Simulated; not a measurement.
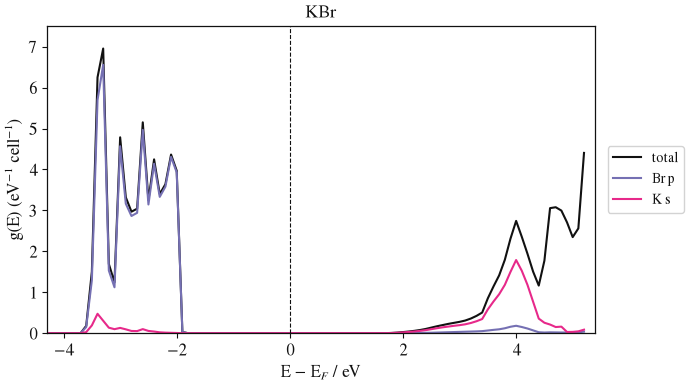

Describe the figure.

Density of states of CsCl-type KBr, space group Pm-3m, 2 atoms in the cell, volume scaled by a factor 1.08. Computed with an electronic-structure code: PBEsol, all-electron LAPW, relativistic spinors, non-collinear spin, ferromagnetic start whose moments vanish, spin-orbit coupling, 5×5×5 k mesh in the self-consistent step, Fermi-Dirac smearing of 0.1 eV. Energies are counted from the Fermi level. The partial curves are projected on atomic shells; they sum to less than the total at higher energies, where shells that weren't projected contribute.

There is a gap; over the k points computed it is 3.48 eV. By projected weight, the top eV of the valence band is Br p almost alone. The tallest peak in the window is at −3.3 eV; by projected weight it is Br p almost alone.

The density of states comes from the program's own step for it, whose mesh and broadening can differ from those of the self-consistent step. Semilocal functionals such as this one usually understate gaps. The usual form of KBr is rocksalt.

The run behind this (2 atoms in its input) took 34 s (wall time) on one thread of Intel Xeon 6975P-C (Granite Rapids), with a peak memory of 0.46 GiB. The host was shared with other jobs. The program was a development build.
